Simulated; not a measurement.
# Collinear magnetic orders of CoO in P3m1, not its usual structure, part 2 of 2

Wanted: the moments of CoO in P3m1, not its usual structure and the energy of each order that was tried.

Plane-wave spin-polarised DFT; first run at LDA with U = 2.8 eV on Co d; each input names its own settings.

So far, largest site moment (μB): step 2 (run 1 (ferro ++)) 2.39; step 3 (run 2 (antiferro q=(0,1/2,0) +−+−)) 2.27.

In doubt: couplings from runs with rigid moments are approximate, which bears on exchange couplings and what follows from them.

## 4. Run 3 (antiferro +−)

Level of this step: LDA with U = 2.8 eV on Co d; plane-wave spin-polarised DFT, collinear, default PAW files, self-consistent single point.

A self-consistent run from these starting moments shows which magnetic state they lead to.

The shells start from the occupation matrices of the lowest run so far, in the hope that the orders share one orbital state.

input.yaml reads:

```yaml
crystal:
  lattice:
    - [3.1976457435, 0.0, 0.0]
    - [-1.5988228718, 2.7692424462, 0.0]
    - [0.0, 0.0, 5.22870971]
  atoms:
    - { symbol: Co, position: [0.0, 0.0, 0.00347414], spin: 3.0 }
    - { symbol: Co, position: [0.33333333, 0.66666667, 0.50336241], spin: -3.0 }
    - { symbol: O, position: [0.0, 0.0, 0.37160885] }
    - { symbol: O, position: [0.33333333, 0.66666667, 0.8715556] }
magnetization:
  spin_polarized: true
kpoints:
  mp_grid: { grid: [8, 8, 6] }
hamiltonian:
  xc: lda
  hubbard:
    occupation_matrices:
      a0_more:
        matrix:
          - [0.9842, 0.0, 0.0011, -0.0007, 0.0]
          - [0.0, 0.9883, 0.0, 0.0, 0.0022]
          - [0.0011, 0.0, 0.9886, 0.0065, 0.0]
          - [-0.0007, 0.0, 0.0065, 0.986, 0.0]
          - [0.0, 0.0022, 0.0, 0.0, 0.9872]
      a0_less:
        matrix:
          - [0.1645, 0.0, 0.0201, 0.0166, 0.0]
          - [0.0, 0.6986, 0.0, 0.0, 0.3971]
          - [0.0201, 0.0, 0.6828, 0.392, 0.0]
          - [0.0166, 0.0, 0.392, 0.4574, 0.0]
          - [0.0, 0.3971, 0.0, 0.0, 0.4493]
      a1_more:
        matrix:
          - [0.9842, 0.0, -0.0011, -0.0007, 0.0]
          - [0.0, 0.9883, 0.0, 0.0, -0.0022]
          - [-0.0011, 0.0, 0.9886, -0.0065, 0.0]
          - [-0.0007, 0.0, -0.0065, 0.986, 0.0]
          - [0.0, -0.0022, 0.0, 0.0, 0.9872]
      a1_less:
        matrix:
          - [0.1645, 0.0, -0.0201, 0.0166, 0.0]
          - [0.0, 0.699, 0.0, 0.0, -0.397]
          - [-0.0201, 0.0, 0.6831, -0.392, 0.0]
          - [0.0166, 0.0, -0.392, 0.4571, 0.0]
          - [0.0, -0.397, 0.0, 0.0, 0.449]
    sites:
      - { site: 0, l: d, u_eff: 2.8, starting_ns: [{ spin: up, occupation_matrix: a0_more }, { spin: down, occupation_matrix: a0_less }] }
      - { site: 1, l: d, u_eff: 2.8, starting_ns: [{ spin: up, occupation_matrix: a1_less }, { spin: down, occupation_matrix: a1_more }] }
scf:
  occupations: { method: fermi_dirac, width: 0.05 }
  lower_state_search: "off"
checkpoint:
  write: ground.run
  compress: false
  write_wavefunctions: false
  write_every: 100000
```

Started as:

```sh
> dft run input.yaml --threads 2 --pin off --max-ram 5120MiB --backend cpu --events-out ev --progress --plain --runs-dir out
```

Numbers of over 12 decimals in the logs are rounded to 6 here.

Output:

```text
Warning: crystal.symmetry: narrowed to the stabiliser of the occupation matrices — unitary ops 6 → 2; lowered by the specified shells (site 0, l: d), (site 1, l: d); largest admitted image defect 2.1e-11, smallest excluded 3.0e-2 — at a splitting's scale: the group the occupation matrices' own texture admits
[...]
Crystal: 4 atoms, lattice volume = 46.301 Å³
Basis set: ecut = 420 eV, 917 PW (Γ)
[...]
Free energy (F): -11230.992674 eV
[...]
Internal energy: -11230.992671 eV  (E = F + TS)
E sigma→0 (E₀):  -11230.992673 eV
Entropy (-TS):   -0.000004 eV (-0.001 meV/atom)
Fermi energy:    10.493821 eV
[...]
--- Specified on-site occupations, and those of the state reported ---
  electrons in the specified blocks: 14.7739 specified, 14.7658 found
[...]
Occupation matrices written to <dir>
[key lines of the parts left out:]
SCF converged after 16 iterations
Magnetization: 0.0000 μB (23.0000 up, 23.0000 down)
```

Run time: 25 s. Hardware: 2 threads of Arm Neoverse V1, shared host; peak memory 0.52 GiB; 49 s of CPU time.

Site moment by atom:

| atom | site moment (μB) |
| --- | --- |
| Co1 | 2.30 |
| Co2 | -2.30 |
| O3 | -0.12 |
| O4 | 0.12 |

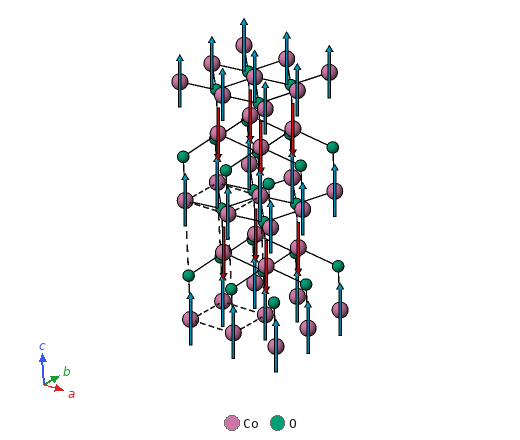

Site moment as arrows, the longest 2.30 μB. Up and down stand for the sign. Arrows give size and sign along the axis of quantisation, drawn up and down the page. The two directions have two colours. Bonds to atoms that aren't drawn are left out. 2×2×2 cells are drawn. Some periodic images of atoms are drawn too.

The run ends antiferromagnetic, with moments up to 2.30 μB, 36.0 meV an atom below the first run in free energy.

## 5. Start 4: antiferro q=(0,1/2,0) +−−+

A self-consistent run from these starting moments shows which magnetic state they lead to.

The shells start from the occupation matrices of the lowest run so far, in the hope that the orders share one orbital state.

The cell is doubled to 8 atoms to hold this order.

input.yaml, as its differences from that of step 4:

```diff
@@ -3,3 +3,3 @@
     - [3.1976457435, 0.0, 0.0]
-    - [-1.5988228718, 2.7692424462, 0.0]
+    - [-3.1976457436, 5.5384848924, 0.0]
     - [0.0, 0.0, 5.22870971]
@@ -7,5 +7,9 @@
     - { symbol: Co, position: [0.0, 0.0, 0.00347414], spin: 3.0 }
-    - { symbol: Co, position: [0.33333333, 0.66666667, 0.50336241], spin: -3.0 }
+    - { symbol: Co, position: [0.0, 0.5, 0.00347414], spin: -3.0 }
+    - { symbol: Co, position: [0.33333333, 0.333333335, 0.50336241], spin: -3.0 }
+    - { symbol: Co, position: [0.33333333, 0.833333335, 0.50336241], spin: 3.0 }
     - { symbol: O, position: [0.0, 0.0, 0.37160885] }
-    - { symbol: O, position: [0.33333333, 0.66666667, 0.8715556] }
+    - { symbol: O, position: [0.0, 0.5, 0.37160885] }
+    - { symbol: O, position: [0.33333333, 0.333333335, 0.8715556] }
+    - { symbol: O, position: [0.33333333, 0.833333335, 0.8715556] }
 magnetization:
@@ -13,3 +17,3 @@
 kpoints:
-  mp_grid: { grid: [8, 8, 6] }
+  mp_grid: { grid: [8, 4, 6] }
 hamiltonian:
@@ -48,3 +52,5 @@
       - { site: 0, l: d, u_eff: 2.8, starting_ns: [{ spin: up, occupation_matrix: a0_more }, { spin: down, occupation_matrix: a0_less }] }
-      - { site: 1, l: d, u_eff: 2.8, starting_ns: [{ spin: up, occupation_matrix: a1_less }, { spin: down, occupation_matrix: a1_more }] }
+      - { site: 1, l: d, u_eff: 2.8, starting_ns: [{ spin: up, occupation_matrix: a0_less }, { spin: down, occupation_matrix: a0_more }] }
+      - { site: 2, l: d, u_eff: 2.8, starting_ns: [{ spin: up, occupation_matrix: a1_less }, { spin: down, occupation_matrix: a1_more }] }
+      - { site: 3, l: d, u_eff: 2.8, starting_ns: [{ spin: up, occupation_matrix: a1_more }, { spin: down, occupation_matrix: a1_less }] }
 scf:
```

Output:

```text
[...]
Crystal: 8 atoms, lattice volume = 92.601 Å³
Basis set: ecut = 420 eV, 1833 PW (Γ)
Bands: 63, of which v1, the nominal top of the filled ones, is band 46 counted from 1 (45 counted from 0)
Symmetry: 2 space group operations
[...]
k-points: 66 of 192 (time reversal used)
[...]
Starting moments: Σ|m| = 12 μB on 4 of 8 sites
[...]
Free energy (F): -22462.070666 eV
[...]
Internal energy: -22462.070653 eV  (E = F + TS)
E sigma→0 (E₀):  -22462.070659 eV
Entropy (-TS):   -0.000012 eV (-0.002 meV/atom)
Fermi energy:    10.527474 eV
[...]
--- Specified on-site occupations, and those of the state reported ---
  electrons in the specified blocks: 29.5478 specified, 29.5331 found
[...]
Occupation matrices written to <dir>
[key lines of the parts left out:]
SCF converged after 18 iterations
Magnetization: -0.0000 μB (46.0000 up, 46.0000 down)
```

Wall time 70 s (2 threads); peak memory 0.83 GiB; 2.3 min of CPU time.

The run ends antiferromagnetic, with moments up to 2.29 μB, 46.6 meV an atom below the first run in free energy.

## 6. Start 5: antiferro q=(0,1/2,1/2) +−+−

To compare like with like, the orbital state of the lowest run so far is carried over.

The cell is doubled to 8 atoms to hold this order.

This run holds the same structure in another cell (c 5.229 → 6.129 Å, α 90.0 → 58.6°, β 90.0 → 105.1°).

input.yaml, as its differences from that of step 5:

```diff
@@ -4,12 +4,12 @@
     - [-3.1976457436, 5.5384848924, 0.0]
-    - [0.0, 0.0, 5.22870971]
+    - [-1.5988228718, 2.7692424462, 5.22870971]
   atoms:
-    - { symbol: Co, position: [0.0, 0.0, 0.00347414], spin: 3.0 }
-    - { symbol: Co, position: [0.0, 0.5, 0.00347414], spin: -3.0 }
-    - { symbol: Co, position: [0.33333333, 0.333333335, 0.50336241], spin: -3.0 }
-    - { symbol: Co, position: [0.33333333, 0.833333335, 0.50336241], spin: 3.0 }
-    - { symbol: O, position: [0.0, 0.0, 0.37160885] }
-    - { symbol: O, position: [0.0, 0.5, 0.37160885] }
-    - { symbol: O, position: [0.33333333, 0.333333335, 0.8715556] }
-    - { symbol: O, position: [0.33333333, 0.833333335, 0.8715556] }
+    - { symbol: Co, position: [0.0, 0.99826293, 0.00347414], spin: 3.0 }
+    - { symbol: Co, position: [0.0, 0.49826293, 0.00347414], spin: -3.0 }
+    - { symbol: Co, position: [0.33333333, 0.08165213, 0.50336241], spin: 3.0 }
+    - { symbol: Co, position: [0.33333333, 0.58165213, 0.50336241], spin: -3.0 }
+    - { symbol: O, position: [0.0, 0.814195575, 0.37160885] }
+    - { symbol: O, position: [0.0, 0.314195575, 0.37160885] }
+    - { symbol: O, position: [0.33333333, 0.897555535, 0.8715556] }
+    - { symbol: O, position: [0.33333333, 0.397555535, 0.8715556] }
 magnetization:
@@ -17,3 +17,3 @@
 kpoints:
-  mp_grid: { grid: [8, 4, 6] }
+  mp_grid: { grid: [10, 5, 10] }
 hamiltonian:
@@ -53,4 +53,4 @@
       - { site: 1, l: d, u_eff: 2.8, starting_ns: [{ spin: up, occupation_matrix: a0_less }, { spin: down, occupation_matrix: a0_more }] }
-      - { site: 2, l: d, u_eff: 2.8, starting_ns: [{ spin: up, occupation_matrix: a1_less }, { spin: down, occupation_matrix: a1_more }] }
-      - { site: 3, l: d, u_eff: 2.8, starting_ns: [{ spin: up, occupation_matrix: a1_more }, { spin: down, occupation_matrix: a1_less }] }
+      - { site: 2, l: d, u_eff: 2.8, starting_ns: [{ spin: up, occupation_matrix: a1_more }, { spin: down, occupation_matrix: a1_less }] }
+      - { site: 3, l: d, u_eff: 2.8, starting_ns: [{ spin: up, occupation_matrix: a1_less }, { spin: down, occupation_matrix: a1_more }] }
 scf:
```

Output:

```text
[...]
Crystal: 8 atoms, lattice volume = 92.601 Å³
Basis set: ecut = 420 eV, 1817 PW (Γ)
Bands: 63, of which v1, the nominal top of the filled ones, is band 46 counted from 1 (45 counted from 0)
Symmetry: 2 space group operations
[...]
k-points: 141 of 500 (time reversal used)
[...]
Starting moments: Σ|m| = 12 μB on 4 of 8 sites
[...]
Free energy (F): -22462.086548 eV
[...]
Internal energy: -22462.086541 eV  (E = F + TS)
E sigma→0 (E₀):  -22462.086544 eV
Entropy (-TS):   -0.000007 eV (-0.001 meV/atom)
Fermi energy:    10.548682 eV
[...]
--- Specified on-site occupations, and those of the state reported ---
  electrons in the specified blocks: 29.5478 specified, 29.5352 found
[...]
Occupation matrices written to <dir>
[key lines of the parts left out:]
SCF converged after 18 iterations
Magnetization: -0.0000 μB (46.0000 up, 46.0000 down)
```

Wall time 2.7 min (2 threads); peak memory 1.5 GiB; 5.4 min of CPU time.

The run ends antiferromagnetic, with moments up to 2.28 μB, 48.6 meV an atom below the first run in free energy.

## 7. Run 6 (antiferro q=(0,0,1/2) +−+−)

The shells start from the occupation matrices of the lowest run so far, in the hope that the orders share one orbital state.

The cell is doubled to 8 atoms to hold this order.

This run holds the same structure in another cell (b 6.395 → 3.198 Å, c 6.129 → 10.457 Å, α 58.6 → 90.0°, β 105.1 → 90.0°).

input.yaml, the sections that differ from step 6:

```yaml
crystal:
  lattice:
    - [3.1976457435, 0.0, 0.0]
    - [-1.5988228718, 2.7692424462, 0.0]
    - [0.0, 0.0, 10.45741942]
  atoms:
    - { symbol: Co, position: [0.0, 0.0, 0.00173707], spin: 3.0 }
    - { symbol: Co, position: [0.0, 0.0, 0.50173707], spin: -3.0 }
    - { symbol: Co, position: [0.33333333, 0.66666667, 0.251681205], spin: 3.0 }
    - { symbol: Co, position: [0.33333333, 0.66666667, 0.751681205], spin: -3.0 }
    - { symbol: O, position: [0.0, 0.0, 0.185804425] }
    - { symbol: O, position: [0.0, 0.0, 0.685804425] }
    - { symbol: O, position: [0.33333333, 0.66666667, 0.4357778] }
    - { symbol: O, position: [0.33333333, 0.66666667, 0.9357778] }
kpoints:
  mp_grid: { grid: [8, 8, 3] }
# magnetization, hamiltonian, scf, checkpoint: as in step 6
```

Output:

```text
[...]
Crystal: 8 atoms, lattice volume = 92.601 Å³
Basis set: ecut = 420 eV, 1823 PW (Γ)
Bands: 63, of which v1, the nominal top of the filled ones, is band 46 counted from 1 (45 counted from 0)
Symmetry: 2 space group operations
k-points: 57 of 192 (time reversal used)
[...]
Starting moments: Σ|m| = 12 μB on 4 of 8 sites
[...]
Free energy (F): -22461.840166 eV
[...]
Internal energy: -22461.840150 eV  (E = F + TS)
E sigma→0 (E₀):  -22461.840158 eV
Entropy (-TS):   -0.000016 eV (-0.002 meV/atom)
Fermi energy:    10.529127 eV
[...]
--- Specified on-site occupations, and those of the state reported ---
  electrons in the specified blocks: 29.5478 specified, 29.4894 found
[...]
Occupation matrices written to <dir>
[key lines of the parts left out:]
SCF converged after 19 iterations
Magnetization: 0.0000 μB (46.0000 up, 46.0000 down)
```

Wall time 35 s (2 threads); peak memory 0.69 GiB; 69 s of CPU time.

The run ends antiferromagnetic, with moments up to 2.34 μB, 17.8 meV an atom below the first run in free energy.

## 8. Start 7: ferro ++

An open shell under U can end in several orbital states, so this order is run again from the occupation matrices of the lowest run so far.

input.yaml reads:

```yaml
crystal:
  lattice:
    - [3.1976457435, 0.0, 0.0]
    - [-1.5988228718, 2.7692424462, 0.0]
    - [0.0, 0.0, 5.22870971]
  atoms:
    - { symbol: Co, position: [0.0, 0.0, 0.00347414], spin: 3.0 }
    - { symbol: Co, position: [0.33333333, 0.66666667, 0.50336241], spin: 3.0 }
    - { symbol: O, position: [0.0, 0.0, 0.37160885] }
    - { symbol: O, position: [0.33333333, 0.66666667, 0.8715556] }
magnetization:
  spin_polarized: true
kpoints:
  mp_grid: { grid: [8, 8, 6] }
hamiltonian:
  xc: lda
  hubbard:
    occupation_matrices:
      a0_more:
        matrix:
          - [0.9842, 0.0, 0.0011, -0.0007, 0.0]
          - [0.0, 0.9883, 0.0, 0.0, 0.0022]
          - [0.0011, 0.0, 0.9886, 0.0065, 0.0]
          - [-0.0007, 0.0, 0.0065, 0.986, 0.0]
          - [0.0, 0.0022, 0.0, 0.0, 0.9872]
      a0_less:
        matrix:
          - [0.1645, 0.0, 0.0201, 0.0166, 0.0]
          - [0.0, 0.6986, 0.0, 0.0, 0.3971]
          - [0.0201, 0.0, 0.6828, 0.392, 0.0]
          - [0.0166, 0.0, 0.392, 0.4574, 0.0]
          - [0.0, 0.3971, 0.0, 0.0, 0.4493]
      a1_more:
        matrix:
          - [0.9842, 0.0, -0.0011, -0.0007, 0.0]
          - [0.0, 0.9883, 0.0, 0.0, -0.0022]
          - [-0.0011, 0.0, 0.9886, -0.0065, 0.0]
          - [-0.0007, 0.0, -0.0065, 0.986, 0.0]
          - [0.0, -0.0022, 0.0, 0.0, 0.9872]
      a1_less:
        matrix:
          - [0.1645, 0.0, -0.0201, 0.0166, 0.0]
          - [0.0, 0.699, 0.0, 0.0, -0.397]
          - [-0.0201, 0.0, 0.6831, -0.392, 0.0]
          - [0.0166, 0.0, -0.392, 0.4571, 0.0]
          - [0.0, -0.397, 0.0, 0.0, 0.449]
    sites:
      - { site: 0, l: d, u_eff: 2.8, starting_ns: [{ spin: up, occupation_matrix: a0_more }, { spin: down, occupation_matrix: a0_less }] }
      - { site: 1, l: d, u_eff: 2.8, starting_ns: [{ spin: up, occupation_matrix: a1_more }, { spin: down, occupation_matrix: a1_less }] }
scf:
  occupations: { method: fermi_dirac, width: 0.05 }
  lower_state_search: "off"
checkpoint:
  write: ground.run
  compress: false
  write_wavefunctions: false
  write_every: 100000
```

Output:

```text
[...]
Crystal: 4 atoms, lattice volume = 46.301 Å³
Basis set: ecut = 420 eV, 917 PW (Γ)
Bands: 32, of which v1, the nominal top of the filled ones, is band 23 counted from 1 (22 counted from 0)
Symmetry: 2 space group operations
k-points: 114 of 384 (time reversal used)
[...]
Starting moments: Σ|m| = 6 μB on 2 of 4 sites
[...]
Free energy (F): -11230.848779 eV
[...]
Internal energy: -11230.848704 eV  (E = F + TS)
E sigma→0 (E₀):  -11230.848741 eV
Entropy (-TS):   -0.000075 eV (-0.019 meV/atom)
Fermi energy:    10.469772 eV
[...]
--- Specified on-site occupations, and those of the state reported ---
  electrons in the specified blocks: 14.7739 specified, 14.7217 found
[...]
Occupation matrices written to <dir>
[key lines of the parts left out:]
SCF converged after 16 iterations
Magnetization: 6.0000 μB (26.0000 up, 20.0000 down)
```

Run time: 25 s. Hardware: 2 threads; peak memory 0.51 GiB; 49 s of CPU time.

The run ends ferromagnetic, with moments up to 2.39 μB.

It ends on the same state as the earlier run of this order.

## 9. Energies of the orders

Lowest of the starts tried; no proof of the ground state. Ranking, by row:

| typed order | final state | order kept | energy over the lowest (meV an atom) | energy (meV a magnetic atom) | largest moment (μB) | net moment (μB a cell) | atoms |
| --- | --- | --- | --- | --- | --- | --- | --- |
| antiferro q=(0,1/2,0) +-+- | antiferromagnetic | yes | 0 | 0 | 2.268 | 0 | 8 |
| antiferro q=(0,1/2,1/2) +-+- | antiferromagnetic | yes | 5.403 | 10.81 | 2.285 | 0 | 8 |
| antiferro q=(0,1/2,0) +--+ | antiferromagnetic | yes | 7.388 | 14.78 | 2.293 | 0 | 8 |
| antiferro +- | antiferromagnetic | yes | 18.05 | 36.1 | 2.296 | 0 | 4 |
| antiferro q=(0,0,1/2) +-+- | antiferromagnetic | yes | 36.2 | 72.4 | 2.344 | 0 | 8 |
| ferro ++ | ferromagnetic | yes | 54.03 | 108.1 | 2.385 | 6 | 4 |

## 10. Against a Heisenberg model

Couplings from a run on the lowest state (rigid moments), the nearest shells, then any above a tenth of the largest J:

| pair | distance (Å) | mean J (meV) | range within the shell (meV) |
| --- | --- | --- | --- |
| Co–Co | 3.20 | -7.10 | 4.8 |
| Co–Co | 4.52 | -0.366 | 0.19 |
| Co–Co | 5.23 | 0.244 | 0 |
| Co–Co | 5.54 | -0.0578 | 0.32 |
| Co–Co | 6.13 | 0.0378 | 0.011 |
| Co–Co | 6.40 | 0.118 | 0.056 |
| Co–Co | 7.15 | -0.00392 | 0.040 |
| Co–Co | 7.62 | -0.00282 | 0.023 |

With E = −Σ J e·e over ordered pairs, summed pair by pair out to 8.06 Å, the orders cost (meV a magnetic atom):

| typed order | self-consistent | from the couplings |
| --- | --- | --- |
| antiferro q=(0,1/2,0) +-+- | 0.0 | 0.0 |
| antiferro q=(0,1/2,1/2) +-+- | 10.8 | 15.7 |
| antiferro q=(0,1/2,0) +--+ | 14.8 | 29.9 |
| antiferro +- | 36.1 | 34.9 |
| antiferro q=(0,0,1/2) +-+- | 72.4 | 75.9 |
| ferro ++ | 108.1 | 113.3 |

## 11. Summary of results

```
lowest state found                : antiferromagnetic (typed antiferro q=(0,1/2,0) +−+−)
largest site moment in that state : 2.27 μB
net moment a cell in that state   : 0 μB
next state                        : antiferromagnetic, 10.8 meV a magnetic atom higher
```

In words: Of the runs that finished, the antiferromagnetic state from the start «antiferro q=(0,1/2,0) +−+−» lies lowest, with moments up to 2.27 μB, 11 meV a magnetic atom below the next, another antiferromagnetic state. The moments on Co change by no more than 5 % between the orders, so they keep their size. A coupling run on the lowest state with moments reads a negative rotation (-12 meV a cell at q = (-0.50, 0.40, 0.00) of its cell, a point of a coarse mesh), so another order, collinear or not, may lie lower; for orders in the ranking the self-consistent energies outweigh this reading. The couplings rank the orders as the self-consistent runs do; the largest miss is 15.2 meV, on an order at 14.8 meV.

**Limits.** The k meshes of the cells are not all equivalent, which blurs small differences. Only 6 distinct end states were reached, which is no proof of the ground state: further patterns and wavevectors are not in the ranking. The cell is a computed entry of a database, at its computed volume; whether it is the phase that this substance takes at low temperature was not checked, so the results belong to this structure alone. The program's own search for lower states was off in the run that this rests on.

[Logs and program files are shortened in this print: banners, set-up blocks, solver, clock and traceback lines can be left out without a mark of their own.]

[Logs are printed without paths, hosts, clocks, repeated set-up lines and the standing remarks that a program may print on its own settings, such as how far it seeks lower states.]

[Hosts, paths, dates, database ids (printed as entryN), source tags and the programs' standing remarks are cut or masked in the printed files.]

[Where a cell is said to come from a database of computed structures, the database is the Materials Project.]
